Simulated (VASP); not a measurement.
# A few sheets of TiTe2: what the settings do to the work function, part 5 of 5

How far does the level below the vacuum of a few sheets of TiTe2 depend on the numerical settings, and how far on the functional?

VASP 6.6.1, plane waves and PAW; the level of theory is named at each step.

So far, highest filled level below the vacuum (eV): step 2 (the base run, LDA) 5.23; step 12 (a lower cutoff, ENCUT 280, LDA) 5.23; step 13 (another smearing width, SIGMA 0.02, LDA) 5.24; step 14 (another smearing width, SIGMA 0.4, LDA) 5.21; step 15 (another level, functional PBE, disp none) 4.95.

**17. Another level, functional RPBE, disp none**

This step: RPBE, no spin polarisation; plane waves and PAW (Te, Ti) (VASP 6.6.1).

Contents of INCAR:

```
SYSTEM = TiTe2
PREC = Normal
ENCUT = 350
EDIFF = 1E-06
NELM = 120
ISMEAR = 0
SIGMA = 0.05
LREAL = .FALSE.
ALGO = Normal
GGA = RP
NBANDS = 22
LASPH = .TRUE.
LORBIT = 11
LWAVE = .FALSE.
LCHARG = .FALSE.
KPAR = 4
IDIPOL = 3
LDIPOL = .TRUE.
DIPOL = 0.5 0.5 0.5
LVHAR = .TRUE.
LVACPOTAV = .TRUE.
```

Contents of POSCAR:

```
TiTe2
1.0
    3.7770000000      0.0000000000      0.0000000000
   -1.8885000000      3.2709779500      0.0000000000
    0.0000000000      0.0000000000     24.9133488000
Te Ti
4 2
Direct
    0.6666666670      0.3333333330      0.6989565690
    0.3333333330      0.6666666670      0.5618674600
    0.6666666670      0.3333333330      0.4381325400
    0.3333333330      0.6666666670      0.3010434310
    0.0000000000      0.0000000000      0.6304120140
    0.0000000000      0.0000000000      0.3695879860
```

Contents of KPOINTS:

```
Automatic mesh
0
Gamma
9 9 1
0 0 0
```

Potentials, in the order of the species: Te and Ti (PBE family, release 64).

Launch:

```
mpirun -np 4 vasp_std
```

The program printed:

```text
[... set-up lines as in an earlier step ...]
 entering main loop
       N       E                     dE             d eps       ncg     rms          rms(c)
DAV:   1     0.183342106284E+03    0.18334E+03   -0.83587E+03   528   0.809E+02
DAV:   2    -0.113180113445E+02   -0.19466E+03   -0.18735E+03   722   0.187E+02
DAV:   3    -0.336084312074E+02   -0.22290E+02   -0.21128E+02   706   0.681E+01
DAV:   4    -0.346283367223E+02   -0.10199E+01   -0.10087E+01   774   0.160E+01
[...]
DAV:  23    -0.299839632082E+02   -0.66298E-05   -0.50080E-07   348   0.304E-03    0.190E-03
DAV:  24    -0.299839655263E+02   -0.23181E-05   -0.28112E-07   290   0.295E-03    0.115E-03
DAV:  25    -0.299839658264E+02   -0.30007E-06   -0.80010E-08   264   0.178E-03
 [... a notice as in an earlier step ...]

   1 F= -.29983966E+02 E0= -.29980933E+02  d E =-.606531E-02
```

Wall time 9.8 s (4 MPI ranks of Intel Xeon 6975P-C (Granite Rapids), shared host); peak memory 0.84 GiB.

Parts of OUTCAR (step 17):

```text
  Total        1.6254281      1.6254281      2.9259880      0.0000000      0.0000000      0.0000000
  in kB        8.4609990      8.4609990     15.2309297      0.0000000      0.0000000      0.0000000
  external PRESSURE =      10.7176426 kB  Pullay stress =       0.0000000 kB

 POSITION                                       TOTAL-FORCE (eV/Angst)
 -----------------------------------------------------------------------------------
      1.88850      1.09033     17.41335         0.000000     -0.000000      0.384569
     -0.00000      2.18065     13.99800         0.000000      0.000000     -0.037919
      1.88850      1.09033     10.91535        -0.000000      0.000000      0.037919
     -0.00000      2.18065      7.50000        -0.000000      0.000000     -0.384569
      0.00000      0.00000     15.70567        -0.000000      0.000000     -0.115902
      0.00000      0.00000      9.20767        -0.000000      0.000000      0.115902
 -----------------------------------------------------------------------------------
    total drift:                                0.000000     -0.000000      0.000000

  FREE ENERGIE OF THE ION-ELECTRON SYSTEM (eV)
  ---------------------------------------------------
  free  energy   TOTEN  =       -29.9839658264 eV

  energy  without entropy=      -29.9779005149  energy(sigma->0) =      -29.98093317

[... 2 parts as in an earlier step ...]

[... 1 further part left out ...]
[key lines of the parts left out:]
E-fermi :   0.6448
```

Against the base run its depth below the vacuum changes by -0.39 eV.

**18. Another level, functional optB88-vdW, disp nonlocal**

This step: optB88-vdW, no spin polarisation; plane waves and PAW (Te, Ti) (VASP 6.6.1).

Edit INCAR of step 17 so:

```diff
@@ -9,5 +9,9 @@
 ALGO = Normal
-GGA = RP
+GGA = BO
+AGGAC = 0
+LUSE_VDW = .TRUE.
+PARAM1 = 0.1833333333
+PARAM2 = 0.22
+LASPH = .TRUE.
 NBANDS = 22
-LASPH = .TRUE.
 LORBIT = 11
```

POSCAR is that of step 17.

KPOINTS is that of step 17.

Launch:

```
mpirun -np 4 vasp_std
```

The program printed:

```text
[banner, memory and clock lines left out]
running    4 mpi-ranks, on    1 nodes
[...]
|                                                                             |
|               ----> ADVICE to this user running VASP <----                  |
|                                                                             |
|     You have switched on vdW-DFT.                                           |
|     This routine was written and supplied by Jiri Klimes. We recommend      |
|     that you carefully read and cite the following publications:            |
|       J. Klimes, D.R. Bowler, A. Michelides                                 |
|          J. Phys.: Cond Matt. 22 022201 (2010)                              |
|       J. Klimes, D.R. Bowler, A. Michelides                                 |
|          Phys. Rev. B. 83, 195131 (2011)                                    |
|     and references therein.                                                 |
|                                                                             |

 [... a notice as in an earlier step ...]

 LDA part: xc-table for (Slater+PW92), standard interpolation
 POSCAR, INCAR and KPOINTS ok, starting setup
[...]
entering main loop
       N       E                     dE             d eps       ncg     rms          rms(c)
DAV:   1     0.191567583458E+03    0.19157E+03   -0.83469E+03   528   0.808E+02
DAV:   2    -0.136811671469E+01   -0.19294E+03   -0.18550E+03   730   0.185E+02
DAV:   3    -0.240474818832E+02   -0.22679E+02   -0.21435E+02   700   0.682E+01
DAV:   4    -0.250511813665E+02   -0.10037E+01   -0.99124E+00   744   0.159E+01
[...]
DAV:  28    -0.205195751356E+02    0.62990E-05   -0.19027E-06   454   0.533E-03    0.520E-04
DAV:  29    -0.205195718382E+02    0.32974E-05   -0.11336E-06   376   0.515E-03    0.325E-04
DAV:  30    -0.205195715029E+02    0.33530E-06   -0.52153E-07   400   0.356E-03
 [... a notice as in an earlier step ...]

   1 F= -.20519572E+02 E0= -.20516648E+02  d E =-.584665E-02
```

Wall time 71 s (4 MPI ranks); peak memory 1.8 GiB.

OUTCAR, selected parts (step 18):

```text
  Total        0.2893352      0.2893352      1.2514956      0.0000000      0.0000000      0.0000000
  in kB        1.5061048      1.5061048      6.5145315      0.0000000      0.0000000      0.0000000
  external PRESSURE =       3.1755804 kB  Pullay stress =       0.0000000 kB

 POSITION                                       TOTAL-FORCE (eV/Angst)
 -----------------------------------------------------------------------------------
      1.88850      1.09033     17.41335        -0.000000      0.000000      0.218638
     -0.00000      2.18065     13.99800        -0.000000      0.000000     -0.000287
      1.88850      1.09033     10.91535         0.000000     -0.000000      0.000287
     -0.00000      2.18065      7.50000         0.000000     -0.000000     -0.218638
      0.00000      0.00000     15.70567         0.000000     -0.000000     -0.136519
      0.00000      0.00000      9.20767         0.000000      0.000000      0.136519
 -----------------------------------------------------------------------------------
    total drift:                                0.000000      0.000000     -0.000000

  FREE ENERGIE OF THE ION-ELECTRON SYSTEM (eV)
  ---------------------------------------------------
  free  energy   TOTEN  =       -20.5195715029 eV

  energy  without entropy=      -20.5137248559  energy(sigma->0) =      -20.51664818

[... 2 parts as in an earlier step ...]

[... 1 further part left out ...]
[key lines of the parts left out:]
E-fermi :   0.3733
```

Against the base run its depth below the vacuum changes by -0.04 eV.

**19. Another level, functional r2SCAN, disp none**

This step: r2SCAN, no spin polarisation; plane waves and PAW (Te, Ti) (VASP 6.6.1).

Edit INCAR of step 18 so:

```diff
@@ -9,7 +9,3 @@
 ALGO = Normal
-GGA = BO
-AGGAC = 0
-LUSE_VDW = .TRUE.
-PARAM1 = 0.1833333333
-PARAM2 = 0.22
+METAGGA = R2SCAN
 LASPH = .TRUE.
```

POSCAR is that of step 18.

KPOINTS is that of step 18.

Launch:

```
mpirun -np 4 vasp_std
```

The program printed:

```text
[banner, memory and clock lines left out]
running    4 mpi-ranks, on    1 nodes
[...]
[... a notice as in an earlier step ...]

 LDA part: xc-table for (None), standard interpolation
 POSCAR, INCAR and KPOINTS ok, starting setup
[...]
entering main loop
       N       E                     dE             d eps       ncg     rms          rms(c)
DAV:   1     0.854834931989E+02    0.85483E+02   -0.85055E+03   528   0.823E+02
DAV:   2    -0.117132755816E+03   -0.20262E+03   -0.19587E+03   738   0.193E+02
DAV:   3    -0.139396181212E+03   -0.22263E+02   -0.21340E+02   698   0.700E+01
DAV:   4    -0.140373281838E+03   -0.97710E+00   -0.96356E+00   758   0.158E+01
[...]
DAV:  23    -0.132172925339E+03   -0.68524E-05   -0.10352E-06   352   0.776E-03    0.118E-03
DAV:  24    -0.132172926469E+03   -0.11303E-05   -0.24646E-07   276   0.423E-03    0.534E-04
DAV:  25    -0.132172927107E+03   -0.63846E-06   -0.16873E-07   270   0.328E-03
 [... a notice as in an earlier step ...]

   1 F= -.13217293E+03 E0= -.13217094E+03  d E =-.397930E-02
```

Wall time 29 s (4 MPI ranks); peak memory 0.88 GiB.

From OUTCAR (step 19):

```text
  Total        0.2957587      0.2957587      0.2159038      0.0000000     -0.0000000      0.0000000
  in kB        1.5395416      1.5395416      1.1238649      0.0000000     -0.0000000      0.0000000
  external PRESSURE =       1.4009827 kB  Pullay stress =       0.0000000 kB

 POSITION                                       TOTAL-FORCE (eV/Angst)
 -----------------------------------------------------------------------------------
      1.88850      1.09033     17.41335        -0.000000     -0.000000      0.006427
     -0.00000      2.18065     13.99800         0.000000      0.000000      0.279909
      1.88850      1.09033     10.91535         0.000000     -0.000000     -0.279909
     -0.00000      2.18065      7.50000        -0.000000      0.000000     -0.006427
      0.00000      0.00000     15.70567        -0.000000     -0.000000     -0.108153
      0.00000      0.00000      9.20767        -0.000000      0.000000      0.108153
 -----------------------------------------------------------------------------------
    total drift:                                0.000000     -0.000000      0.000000

  FREE ENERGIE OF THE ION-ELECTRON SYSTEM (eV)
  ---------------------------------------------------
  free  energy   TOTEN  =      -132.1729271074 eV

  energy  without entropy=     -132.1689478045  energy(sigma->0) =     -132.17093746

[... 2 parts as in an earlier step ...]

[... 1 further part left out ...]
[key lines of the parts left out:]
E-fermi :   0.4848
```

Against the base run its depth below the vacuum changes by -0.19 eV.

**20. The series together**

Times are for 4 MPI ranks of Intel Xeon 6975P-C (Granite Rapids), shared host. Results by setting:

```csv
no.,functional,highest filled level below the vacuum (eV),time,memory (GiB)
1,PBE,4.950,9.8 s,0.85
2,PBEsol,5.024,9.8 s,0.84
3,RPBE,4.845,9.8 s,0.84
4,optB88-vdW,5.189,71 s,1.8
5,r2SCAN,5.041,29 s,0.88
```

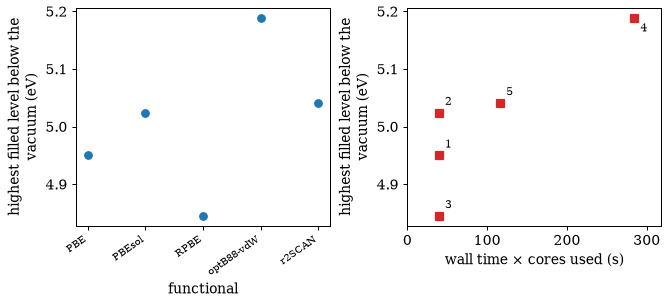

The series as plots; the last panel sets the first result against cost, with the runs numbered as in the table.

**21. With spin orbit coupling**

This step: LDA, spin-orbit coupling, no spin polarisation; plane waves and PAW (Te, Ti) (VASP 6.6.1).

For heavy elements spin-orbit coupling shifts the highest filled levels.

Edit INCAR of step 19 so:

```diff
@@ -9,5 +9,10 @@
 ALGO = Normal
-METAGGA = R2SCAN
+GGA = CA
+LNONCOLLINEAR = .TRUE.
+MAGMOM = 0 0 0 0 0 0 0 0 0 0 0 0 0 0 0 0 0 0
+NBANDS = 44
+GGA_COMPAT = .FALSE.
 LASPH = .TRUE.
-NBANDS = 22
+LSORBIT = .TRUE.
+LMAXMIX = 4
 LORBIT = 11
```

POSCAR is that of step 19.

KPOINTS is that of step 19.

Launch:

```
mpirun -np 4 vasp_ncl
```

The program printed:

```text
[... set-up lines as in an earlier step ...]
 entering main loop
       N       E                     dE             d eps       ncg     rms          rms(c)
DAV:   1     0.190696708131E+03    0.19070E+03   -0.82087E+03  1072   0.808E+02
DAV:   2    -0.107086484829E+02   -0.20141E+03   -0.19320E+03  1312   0.200E+02
DAV:   3    -0.399322331132E+02   -0.29224E+02   -0.27946E+02  1396   0.780E+01
DAV:   4    -0.413830134205E+02   -0.14508E+01   -0.14387E+01  1412   0.192E+01
[...]
DAV:  25    -0.366452275680E+02   -0.75185E-05   -0.38535E-07   704   0.137E-03    0.119E-03
DAV:  26    -0.366452300892E+02   -0.25212E-05   -0.87198E-08   560   0.891E-04    0.453E-04
DAV:  27    -0.366452308383E+02   -0.74916E-06   -0.34290E-08   528   0.483E-04
 [... a notice as in an earlier step ...]

   1 F= -.36645231E+02 E0= -.36642620E+02  d E =-.522121E-02  mag=     0.0000    -0.0000    -0.0000
```

Wall time 32 s (4 MPI ranks); peak memory 1.7 GiB; 2 min of CPU time.

Parts of OUTCAR (step 21):

```text
  Total       -4.4819625     -4.4819625     -2.5558814      0.0000000      0.0000000      0.0000000
  in kB      -23.3303950    -23.3303950    -13.3043781      0.0000000      0.0000000      0.0000000
  external PRESSURE =     -19.9883893 kB  Pullay stress =       0.0000000 kB

 POSITION                                       TOTAL-FORCE (eV/Angst)
 -----------------------------------------------------------------------------------
      1.88850      1.09033     17.41335         0.000000      0.000000     -0.262160
     -0.00000      2.18065     13.99800         0.000000      0.000000      0.262134
      1.88850      1.09033     10.91535        -0.000000      0.000000     -0.262134
     -0.00000      2.18065      7.50000        -0.000000      0.000000      0.262160
      0.00000      0.00000     15.70567        -0.000000     -0.000000     -0.115442
      0.00000      0.00000      9.20767        -0.000000      0.000000      0.115442
 -----------------------------------------------------------------------------------
    total drift:                                0.000000     -0.000000      0.000000

  FREE ENERGIE OF THE ION-ELECTRON SYSTEM (eV)
  ---------------------------------------------------
  free  energy   TOTEN  =       -36.6452308383 eV

  energy  without entropy=      -36.6400096258  energy(sigma->0) =      -36.64262023

 magnetization (x)
# of ion       s       p       d       tot
------------------------------------------
    1        0.000  -0.000  -0.000  -0.000
    2       -0.000   0.000   0.000  -0.000
    3       -0.000   0.000   0.000   0.000
    4        0.000  -0.000  -0.000  -0.000
    5        0.000  -0.000   0.000   0.000
    6        0.000  -0.000   0.000   0.000
--------------------------------------------------
tot         -0.000  -0.000   0.000  -0.000

 magnetization (y)
# of ion       s       p       d       tot
------------------------------------------
    1        0.000   0.000  -0.000  -0.000
    2       -0.000   0.000  -0.000  -0.000
    3        0.000   0.000  -0.000  -0.000
    4        0.000   0.000   0.000   0.000
    5       -0.000   0.000   0.000  -0.000
    6        0.000   0.000   0.000   0.000
--------------------------------------------------
tot         -0.000   0.000  -0.000  -0.000

 magnetization (z)
# of ion       s       p       d       tot
------------------------------------------
    1        0.000   0.000   0.000   0.000
    2        0.000   0.000   0.000   0.000
    3        0.000   0.000   0.000   0.000
    4        0.000   0.000   0.000   0.000
    5        0.000   0.000   0.000   0.000
    6        0.000   0.000   0.000   0.000
--------------------------------------------------
tot          0.000   0.000   0.000   0.000

[... 1 part as in an earlier step ...]

[... 2 further parts left out ...]
[key lines of the parts left out:]
E-fermi :   0.2957
```

Numbers from this step:

```yaml
electronic_cycles: 27
free_energy_toten: -36.65 eV
energy_at_zero_smearing: -36.64 eV
fermi_energy: 0.2957 eV
vacuum_levels: 5.466, 5.466 eV
work_functions_of_the_upper_and_lower_face: 5.170, 5.170 eV
highest_filled_level_below_the_vacuum: 5.170 eV
```

Against the base run its depth below the vacuum changes by -0.06 eV.

**22. The ladder**

Times are for 4 MPI ranks of Intel Xeon 6975P-C (Granite Rapids), shared host. The series side by side:

```csv
no.,run,electronic cycles,bands,free energy (TOTEN) (eV),pressure (GPa),eigenvalues first band,time,memory (GiB)
1,base run,26,22,-36.21,-2.047,1,7.4 s,0.74
2,series over the cutoff,26,22,-36.21,-2.066,1,4.2 s,0.55
3,series over the cutoff,26,22,-36.21,-2.047,1,5.2 s,0.65
4,series over the smearing,26,22,-36.21,-2.054,1,7.4 s,0.74
5,series over the smearing,25,22,-36.32,-2.001,1,7.4 s,0.73
6,with spin orbit coupling,27,44,-36.65,-1.999,13,32 s,1.7
```

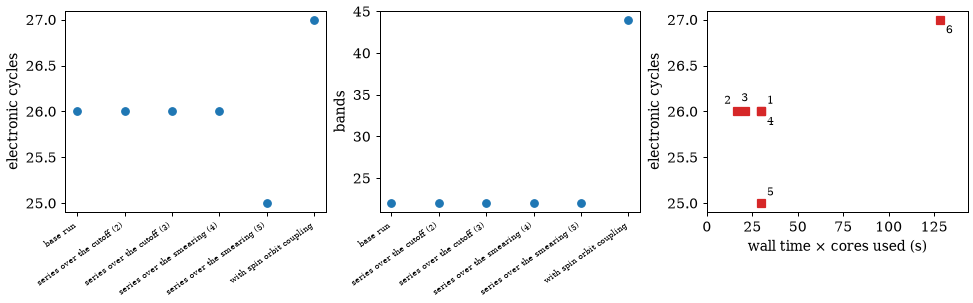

The series as plots; the last panel sets the first result against cost, with the runs numbered as in the table.

**23. All runs together**

This step: slab, study of settings, base LDA; plane waves and PAW (VASP 6.6.1).

No new run; the numbers come from the runs before.

Numbers from this step:

* highest filled level below the vacuum: 5.231 eV

Energies of other functionals are not comparable and are left out. All runs:

```csv
change from the base run,level below the vacuum (eV),shift (eV),energy change (meV/atom),core seconds
base,5.231,0,0,29.6
mesh 3 x 3,5.232,0,63.1,12.8
mesh 6 x 6,5.295,0.063,3.7,23.2
mesh 12 x 12,5.212,-0.019,-1,41.6
vacuum 5 A,-,-,-1.8,14.4
vacuum 8 A,-,-,0,19.2
vacuum 24 A,5.232,0,0.1,40.8
cutoff 210 eV,5.229,-0.003,-0.5,16.8
cutoff 280 eV,5.231,0,-0.1,20.8
smearing 0.02 eV,5.236,0.005,0.1,29.6
smearing 0.4 eV,5.212,-0.02,0.8,29.6
PBE,4.95,-0.281,-,39.2
PBEsol,5.024,-0.207,-,39.2
RPBE,4.845,-0.386,-,39.2
optB88-vdW,5.189,-0.043,-,284
r2SCAN,5.041,-0.19,-,116
spin-orbit coupling,5.17,-0.061,-,128
```

**24. Results**

```json
{"highest filled level below the vacuum": "5.23 eV"}
```

What this shows: The base run puts the highest filled level 5.23 eV below the vacuum at the upper face. Among the meshes tried the largest shift is 0.06 eV (mesh 6 x 6, at 0.78 times the cost). The vacuum widths shift it by about 0.01 eV or less. The lower cutoffs shift it by about 0.01 eV or less. Among the smearing widths the largest shift is -0.02 eV (smearing 0.4 eV, at 1 times the cost). With vacuum 5 A and vacuum 8 A no flat vacuum forms, so no level is given there, and the line on vacuum widths holds for the others alone. The functionals span 0.39 eV, from RPBE to LDA. The program warns that it found no field-free region at its default tolerance, also in runs whose level could not be checked against a flat part of the potential; that adds doubt to those levels. The thickness of the slab was not varied, and the small cell can't reconstruct. Costs come from a shared host, and the base run also writes a finer density of states, so small ratios mean little. All runs hold the atoms as cut and share one family of PAW data sets, so relaxation and each functional's own lattice are left out.

[Lines on the potential files, build, host, timing and source positions are cut from VASP's logs without a mark.]

[Logs are printed without paths, hosts, clocks, repeated set-up lines and the standing remarks that a program may print on its own settings, such as how far it seeks lower states.]

[Hosts, paths, dates, database ids (printed as entryN), source tags and the programs' standing remarks are cut or masked in the printed files.]

[Runs that stopped without an error message from VASP are left out.]

[In band tables of VASP the shares of atoms and orbitals are scaled to a sum of 1 inside the atoms' spheres.]
